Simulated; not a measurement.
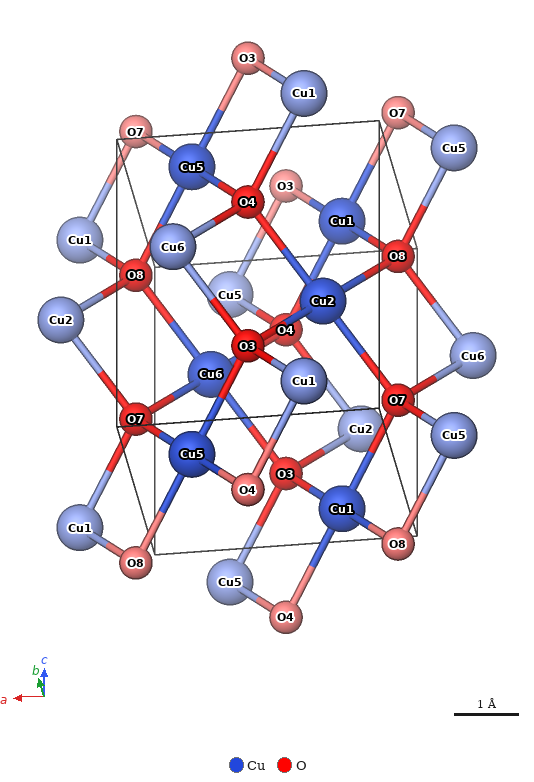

The structure as given in the input (ball-and-stick view of the cell of the calculation, seen at an oblique angle; neighbours outside the cell are drawn fainter; atoms are numbered from 1 in the order of the input).

# Run report: CuO, single-point calculation (part 1 of 2)

The run: single-point calculation of CuO (8 atoms in the cell). Method and program: DFT PBE+U, scalar-relativistic, plane waves, PAW, Ueff = 4 eV on Cu d, spin-polarised.

The structure derives from an entry of the Crystallography Open Database. Figures and captions count atoms from 1; the log counts them from 0 in places.

### Input file
```yaml
crystal:
  lattice:
    - [4.1744183909, 0.0, 0.3305692997]
    - [0.0, 4.1521210818, 0.0]
    - [-0.4124906598, 0.0, 5.2015957526]
  atoms:
    - { symbol: Cu, position: [0.25, 0.25, 0.0], spin: 1.0 }
    - { symbol: Cu, position: [0.25, -0.25, 0.5], spin: -1.0 }
    - { symbol: O, position: [0.5, -3.52666e-05, 0.25] }
    - { symbol: O, position: [0.5, 3.52666e-05, 0.75] }
    - { symbol: Cu, position: [0.75, 0.75, 0.0], spin: -1.0 }
    - { symbol: Cu, position: [0.75, 0.25, 0.5], spin: 1.0 }
    - { symbol: O, position: [1.0, 0.4999647334, 0.25] }
    - { symbol: O, position: [1.0, 0.5000352666, 0.75] }
basis:
  ecutwfc: 420
  ecutrho_ratio: 4
kpoints:
  mp_grid: { grid: [4, 4, 3] }
hamiltonian:
  xc: pbe
  hubbard: { sites: [{ species: Cu, l: d, u_eff: 4.0 }] }
scf:
  occupations: { method: gaussian, width: 0.05 }
output:
  forces: true
  stress: true
  eigenvalues: true
  populations: true
  hubbard: { sites: [{ species: Cu, l: d }] }
magnetization:
  spin_polarized: true
```

Hardware: 4 threads of Intel Xeon @ 2.50GHz (Skylake/Cascade Lake), 189 GiB of memory available, shared host.

Run as:
```bash
dft run input.yaml --threads 4 --pin off --max-ram 10240MiB --backend cpu --events-out ev --progress --plain --runs-dir out
```

### What the program printed
```
Cu: projections on atomic orbitals take those of the free atom [Ne] 3s2 3p6 3d10 4s1, of charge +0.00 (hamiltonian.pseudopotentials.projection_atoms); the dataset's partial waves leave at most 2.0e-6 of an orbital's norm unspanned inside its sphere
O: projections on atomic orbitals take those of the free atom [He] 2s2 2p4, of charge +0.00 (hamiltonian.pseudopotentials.projection_atoms); the dataset's partial waves leave at most 1.9e-8 of an orbital's norm unspanned inside its sphere
Engine: dft, x86_64-unknown-linux-gnu
Pseudopotentials: kind: paw
Pseudopotential: Cu, paw, valence charge 19, recommended cutoff 420 eV (normal), Cu.paw
Pseudopotential: O, paw, valence charge 6, recommended cutoff 420 eV (normal), O.paw
Functional definition: PBE
  parameter kappa = 0.804
  parameter beta = 0.06672455060314922
  exchange = pbe_x(kappa = kappa, mu = beta*pi^2/3)
  correlation = pbe_c(beta = beta)
Crystal: 8 atoms, lattice volume = 90.724 Å³
Basis set: ecut = 420 eV, 1761 PW (Γ), exchange–correlation on 60×60×72 points (8 copies of the dense FFT grid, shifted against one another)
Bands: 63, of which v1, the nominal top of the filled ones, is band 50 counted from 1 (49 counted from 0)
Symmetry: 4 space group operations
Space group: P2/c (ITA 13), of the structure as read, at distance tolerance 4.5e-5 Å
Magnetic group: BNS 13.74 (UNI 81), of the structure as read, at distance tolerance 4.5e-5 Å
k-points: 21 of 48
Non-local potential: Cu, projectors of the file, l = 0: 3, l = 1: 2, l = 2: 3, l = 3: 1
Non-local potential: O, projectors of the file, l = 0: 2, l = 1: 2, l = 2: 1
PAW form: soft (Blöchl's): semilocal exchange-correlation on the pseudo side does not see the compensation charge
PAW one-centre angular grid: Cu, 590 points (default); XC on 64 Gauss nodes
PAW one-centre angular grid: O, 110 points (default); XC on 64 Gauss nodes
Initial density: superposition of atomic densities (chi_scale 0.1, normalization cell, long waves kept (reshape's long-wave potential 0.00 eV rms))
Starting moments: Σ|m| = 4 μB on 4 of 8 sites
Starting magnetic order: antiferromagnet; a translation exchanges its spin sublattices: spin-degenerate at every k-point
Initial wavefunctions: pseudopotential atomic-orbital guess
Functional: x = pbe(κ = 0.804, μ = 0.2195149727645171), c = pbe(β = 0.06672455060314922)
iter 1 solved again at ethr=2.37e-3 eV; its pass at ethr=3.10e-3 eV (dr2=2.37e0 eV) is discarded
SCF iter   1: F=—  HF=-28760.260847 eV  |F-HF|=—  |Δ(HF+E_count)|=         —  Δρ=8.47e-2 (↑8.47e-2 ↓8.47e-2)  dr2=2.40e0  dr2_m=5.06e0  M=0.000 μB ∫|m|=1.167 μB  β_m=0.30  ethr=2.37e-3  ⟨swp⟩=1.7  Hψ=5833  notcnv=0
preconditioner: auto → Kerker (q_TF=auto, 2.773 Å⁻¹)  [metal: Δε(μ)=0.039 eV  Ē_g=13.315 eV  σ=0.050 eV  W_gap=0.40  n_scr=28 (ndim 8)  ℏωp=32.1 eV  f_vac=0.010  D(μ)=5.15/eV (n_scr^D=40)]
spin=Collinear: Kerker preconditioning applied to the charge; magnetization (m = ρ↑ − ρ↓) channel mixes plain (no charge-response kernel on spin).
SCF iter   2: F=—  HF=-28760.562522 eV  |F-HF|=—  |Δ(HF+E_count)|=   3.02e-1  Δρ=5.19e-2 (↑5.19e-2 ↓5.19e-2)  dr2=3.01e-1  dr2_m=1.94e0  M=0.000 μB ∫|m|=1.430 μB  β_m=0.30  ethr=2.37e-3  ⟨swp⟩=2.0  Hψ=1976  notcnv=0
preconditioner: auto → Resta (q_TF=auto, 2.773 Å⁻¹)  ε∞=7.0  [insulator: Δε(μ)=0.075 eV  Ē_g=13.111 eV  σ=0.050 eV  W_gap=0.61  n_scr=28 (ndim 8)  ℏωp=32.1 eV  f_vac=0.017  D(μ)=5.25/eV (n_scr^D=52)  ε∞_Penn≈7.0]
spin=Collinear: Resta preconditioning applied to the charge; magnetization (m = ρ↑ − ρ↓) channel mixes plain (no charge-response kernel on spin).
SCF iter   3: F=—  HF=-28761.042342 eV  |F-HF|=—  |Δ(HF+E_count)|=   4.80e-1  Δρ=3.50e-2 (↑3.50e-2 ↓3.50e-2)  dr2=1.88e-1  dr2_m=8.52e-1  M=0.000 μB ∫|m|=1.542 μB  β_m=0.30  ethr=3.01e-4  ⟨swp⟩=2.0  Hψ=2093  notcnv=0  defer=146
SCF iter   4: F=—  HF=-28761.464917 eV  |F-HF|=—  |Δ(HF+E_count)|=   4.23e-1  Δρ=2.02e-2 (↑2.02e-2 ↓2.02e-2)  dr2=3.83e-2  dr2_m=3.24e-1  M=0.000 μB ∫|m|=1.681 μB  β_m=0.30  ethr=1.88e-4  ⟨swp⟩=2.7  Hψ=2008  notcnv=0  defer=147
SCF iter   5: F=—  HF=-28761.589108 eV  |F-HF|=—  |Δ(HF+E_count)|=   1.24e-1  Δρ=1.19e-2 (↑1.19e-2 ↓1.19e-2)  dr2=5.84e-2  dr2_m=1.03e-1  M=0.000 μB ∫|m|=1.847 μB  β_m=1.00  ethr=3.83e-5  ⟨swp⟩=2.1  Hψ=1874  notcnv=0  defer=147
SCF iter   6: F=—  HF=-28761.650620 eV  |F-HF|=—  |Δ(HF+E_count)|=   6.15e-2  Δρ=3.94e-3 (↑3.94e-3 ↓3.94e-3)  dr2=2.23e-2  dr2_m=2.40e-3  M=0.000 μB ∫|m|=1.954 μB  β_m=1.00  ethr=3.83e-5  ⟨swp⟩=2.0  Hψ=2531  notcnv=0  defer=149
SCF iter   7: F=—  HF=-28761.706076 eV  |F-HF|=—  |Δ(HF+E_count)|=   5.55e-2  Δρ=3.95e-3 (↑3.95e-3 ↓3.95e-3)  dr2=3.62e-3  dr2_m=1.11e-2  M=0.000 μB ∫|m|=2.106 μB  β_m=1.00  ethr=2.23e-5  ⟨swp⟩=2.0  Hψ=2061  notcnv=0  defer=149
SCF iter   8: F=—  HF=-28761.749967 eV  |F-HF|=—  |Δ(HF+E_count)|=   4.39e-2  Δρ=4.42e-3 (↑4.42e-3 ↓4.42e-3)  dr2=7.07e-3  dr2_m=1.42e-2  M=0.000 μB ∫|m|=2.270 μB  β_m=1.00  ethr=3.62e-6  ⟨swp⟩=2.0  Hψ=1258  notcnv=0  defer=149
SCF iter   9: F=—  HF=-28761.800507 eV  |F-HF|=—  |Δ(HF+E_count)|=   5.05e-2  Δρ=7.64e-3 (↑7.64e-3 ↓7.64e-3)  dr2=8.61e-2  dr2_m=2.43e-2  M=0.000 μB ∫|m|=2.476 μB  β_m=1.00  ethr=3.62e-6  ⟨swp⟩=2.0  Hψ=2239  notcnv=0  defer=149
SCF iter  10: F=—  HF=-28761.845162 eV  |F-HF|=—  |Δ(HF+E_count)|=   4.47e-2  Δρ=8.24e-3 (↑8.24e-3 ↓8.24e-3)  dr2=1.57e-1  dr2_m=1.17e-2  M=0.000 μB ∫|m|=2.614 μB  β_m=1.00  ethr=3.62e-6  ⟨swp⟩=2.0  Hψ=2327  notcnv=0  defer=149
SCF iter  11: F=—  HF=-28761.886861 eV  |F-HF|=—  |Δ(HF+E_count)|=   4.17e-2  Δρ=9.37e-3 (↑9.37e-3 ↓9.37e-3)  dr2=2.23e-1  dr2_m=9.24e-3  M=0.000 μB ∫|m|=2.734 μB  β_m=1.00  ethr=3.62e-6  ⟨swp⟩=2.1  Hψ=1840  notcnv=0  defer=149
SCF iter  12: F=—  HF=-28761.944754 eV  |F-HF|=—  |Δ(HF+E_count)|=   5.79e-2  Δρ=1.27e-2 (↑1.27e-2 ↓1.27e-2)  dr2=4.20e-1  dr2_m=1.43e-2  M=0.000 μB ∫|m|=2.880 μB  β_m=1.00  ethr=3.62e-6  ⟨swp⟩=2.1  Hψ=1555  notcnv=0  defer=149
SCF iter  13: F=—  HF=-28761.970860 eV  |F-HF|=—  |Δ(HF+E_count)|=   2.61e-2  Δρ=1.31e-2 (↑1.31e-2 ↓1.31e-2)  dr2=4.75e-1  dr2_m=6.16e-3  M=0.000 μB ∫|m|=2.977 μB  β_m=1.00  ethr=3.62e-6  ⟨swp⟩=2.0  Hψ=1851  notcnv=0  defer=149
SCF iter  14: F=—  HF=-28761.902890 eV  |F-HF|=—  |Δ(HF+E_count)|=   6.80e-2  Δρ=4.30e-3 (↑4.30e-3 ↓4.30e-3)  dr2=2.07e-3  dr2_m=1.40e-2  M=0.000 μB ∫|m|=2.856 μB  β_m=0.30  ethr=3.62e-6  ⟨swp⟩=3.0  Hψ=2877  notcnv=0  defer=149
SCF iter  15: F=—  HF=-28761.917977 eV  |F-HF|=—  |Δ(HF+E_count)|=   1.51e-2  Δρ=2.89e-3 (↑2.89e-3 ↓2.89e-3)  dr2=1.81e-2  dr2_m=1.56e-3  M=0.000 μB ∫|m|=2.911 μB  β_m=0.30  ethr=2.07e-6  ⟨swp⟩=2.0  Hψ=2500  notcnv=0  defer=149
Mixer restart at iter 15: flushing history
spin-set hold released at iteration 15 (site moments' squared step at or under half its running peak, from the soft ceiling on): the magnetisation degrees of freedom join the quasi-Newton model from the next iteration; the mixer history was flushed
SCF iter  16: F=—  HF=-28761.922657 eV  |F-HF|=—  |Δ(HF+E_count)|=   4.68e-3  Δρ=1.60e-3 (↑1.60e-3 ↓1.60e-3)  dr2=2.00e-3  dr2_m=1.32e-3  M=0.000 μB ∫|m|=2.906 μB  β_m=0.44  ethr=2.07e-6  ⟨swp⟩=2.0  Hψ=2235  notcnv=0  defer=149
SCF iter  17: F=—  HF=-28761.928844 eV  |F-HF|=—  |Δ(HF+E_count)|=   6.19e-3  Δρ=1.38e-3 (↑1.38e-3 ↓1.38e-3)  dr2=4.72e-3  dr2_m=2.52e-4  M=0.000 μB ∫|m|=2.940 μB  β_m=0.45  ethr=2.00e-6  ⟨swp⟩=2.0  Hψ=2267  notcnv=0  defer=149
SCF iter  18: F=—  HF=-28761.930118 eV  |F-HF|=—  |Δ(HF+E_count)|=   1.27e-3  Δρ=9.23e-4 (↑9.23e-4 ↓9.23e-4)  dr2=3.48e-4  dr2_m=6.28e-4  M=0.000 μB ∫|m|=2.955 μB  β_m=0.72  ethr=2.00e-6  ⟨swp⟩=2.0  Hψ=2182  notcnv=0  defer=149
SCF iter  19: F=—  HF=-28761.930297 eV  |F-HF|=—  |Δ(HF+E_count)|=   1.80e-4  Δρ=2.87e-4 (↑2.87e-4 ↓2.87e-4)  dr2=1.01e-4  dr2_m=2.85e-5  M=0.000 μB ∫|m|=2.967 μB  β_m=0.66  ethr=3.48e-7  ⟨swp⟩=2.0  Hψ=1863  notcnv=0  defer=149
SCF iter  20: F=—  HF=-28761.930263 eV  |F-HF|=—  |Δ(HF+E_count)|=   3.44e-5  Δρ=4.44e-5 (↑4.44e-5 ↓4.44e-5)  dr2=4.08e-6  dr2_m=3.03e-8  M=0.000 μB ∫|m|=2.966 μB  β_m=0.83  ethr=1.01e-7  ⟨swp⟩=2.1  Hψ=2215  notcnv=0  defer=149
SCF iter  21: F=—  HF=-28761.930256 eV  |F-HF|=—  |Δ(HF+E_count)|=   6.69e-6  Δρ=2.37e-5 (↑2.37e-5 ↓2.37e-5)  dr2=1.14e-6  dr2_m=9.03e-8  M=0.000 μB ∫|m|=2.966 μB  β_m=0.91  ethr=4.08e-9  ⟨swp⟩=1.0  Hψ=1174  notcnv=0  defer=149
SCF iter  22: F=-28761.930256 eV  HF=-28761.930256 eV  |F-HF|=2.62e-10  |Δ(HF+E_count)|=   1.28e-7  Δρ=4.45e-6 (↑4.45e-6 ↓4.45e-6)  dr2=6.32e-8  dr2_m=1.33e-9  M=0.000 μB ∫|m|=2.966 μB  ethr=1.00e-10  ⟨swp⟩=8.5  Hψ=5746  notcnv=0
SCF 1 converged in 22 iterations: F = -28761.930256 eV  dr2 = 6.32e-8
  greatest PAW one-centre occupation: 1.000 electrons in one spin orbital (limit 2), on the Cu atom at site 5 (counted from 0), in its partial waves of l = 0
```

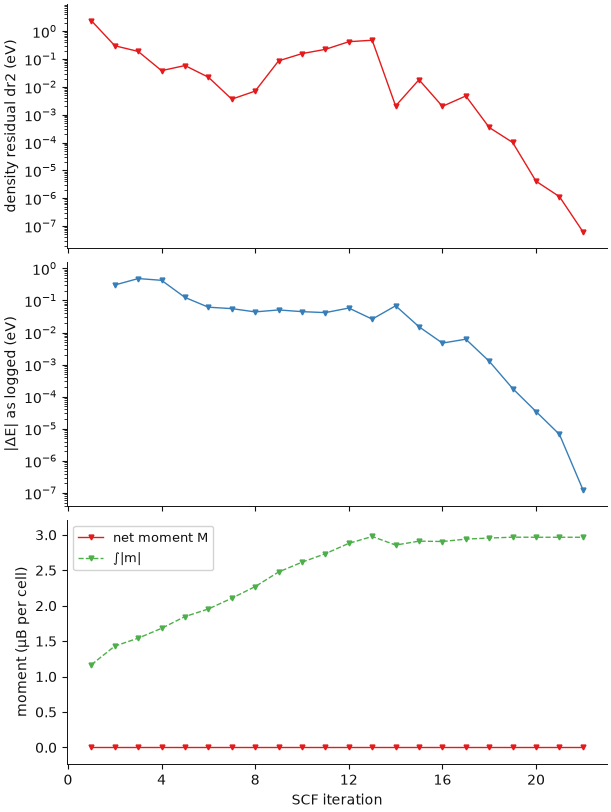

Convergence of the self-consistent field: density residual dr2, size of the energy change and magnetic moment against the SCF iteration. The residual falls unevenly and jumps up by a factor of two or more 3 times on the way down. The net moment stays at 0.0 μB per cell.

The PBE+U single point behind this (8 atoms in its input) needed 14 s (wall time) on 4 threads of Intel Xeon at 2.5 GHz (Skylake/Cascade Lake). The machine was shared, so the time is rough. The program was a development build.
